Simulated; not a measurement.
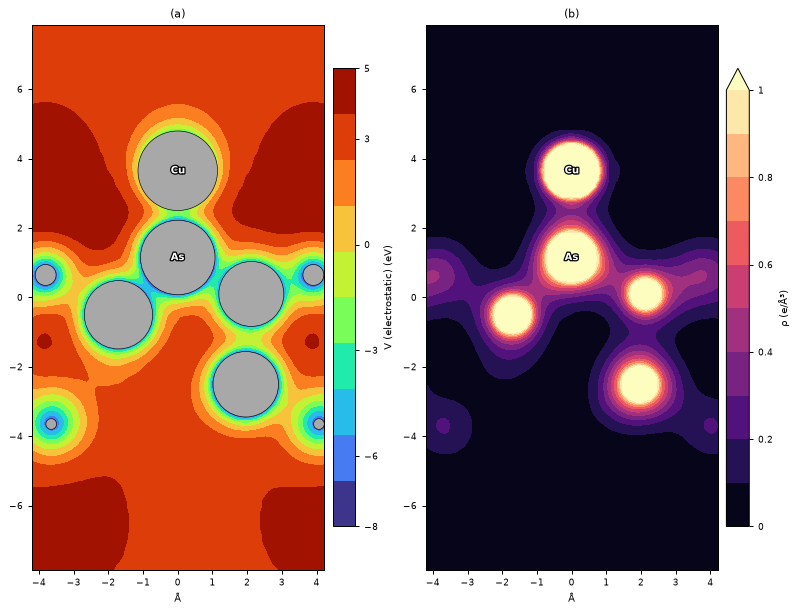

*Ga4CuAs4 (slab). (a) electrostatic potential (local pseudopotential plus Hartree) felt by an electron; (b) valence electron density on the (100) plane of the calculation cell, a cut from vacuum to vacuum. Grey discs cover the atomic cores in the potential map.*

A point of a scan over the structure, not its minimum; not relaxed (largest force 1.5 eV/Å); PAW files of the earlier set (soft_1); spin-polarised.

Computed with DFT PBE+D3(BJ), scalar-relativistic, plane waves, PAW.

In a PAW calculation such maps are meaningful between the atoms, not at the nuclei.

Input

```
crystal:
  lattice:
    - [3.9999822066, 0.0, 0.0]
    - [-1.9999911033, 7.4524773554, 0.0]
    - [0.0, 0.0, 22.2004822617]
  atoms:
    - { symbol: Ga, position: [0.8759906466, 0.7519812933, 0.1801762661] }
    - { symbol: Ga, position: [0.1439957164, 0.2879914327, 0.2032021449] }
    - { symbol: As, position: [0.729483705, 0.4589674099, 0.2318147283] }
    - { symbol: As, position: [0.9974887746, 0.9949775492, 0.2548406069] }
    - { symbol: Ga, position: [0.4749146438, 0.9492818228, 0.3220236707] }
    - { symbol: Ga, position: [0.7412508078, 0.4813647648, 0.3490837736] }
    - { symbol: As, position: [0.3294584589, 0.6576817509, 0.3737256753] }
    - { symbol: As, position: [0.5964416332, 0.1869974998, 0.3964095085] }
    - { symbol: Cu, position: [0.5964416332, 0.1869974998, 0.5090196748], spin: 1.0 }
basis:
  ecutwfc: 420
kpoints:
  mp_grid: { grid: [7, 4, 1] }
hamiltonian:
  xc: pbe
  pseudopotentials: { kind: paw, paw: { folder: soft_1 } }
  dispersion: d3bj
scf:
  occupations: { method: gaussian, width: 0.05 }
output:
  forces: true
  eigenvalues: true
  populations: true
  write_density: true
  write_potential: true
  elf: true
  volumetric_format: npy
magnetization:
  spin_polarized: true
efield:
  axis: 3
  dipole_correction: true
  ramp_width: 0.04
```

Launched as:

```sh
dft run input.yaml --threads 4 --pin off --max-ram 12288MiB --backend cpu --events-out ev --progress --plain --runs-dir out
```

Interpret the plot.

Atoms in the plane: As and Cu.
Atoms just off the plane (Ga, 0.5 Å away and As, 0.5 Å away) can leave unmarked features too.
Cu–As (2.50 Å): the density is about 0.38 e/Å³ at the midpoint.
The density dies away to nearly zero in the vacuum.

Time and hardware: the PBE+D3(BJ) single point behind this (9 atoms in its input) needed 2.9 min of wall time on 4 threads of Arm Neoverse V1, with a peak memory of 2.1 GiB. The host was shared with other jobs. The program was a development build.
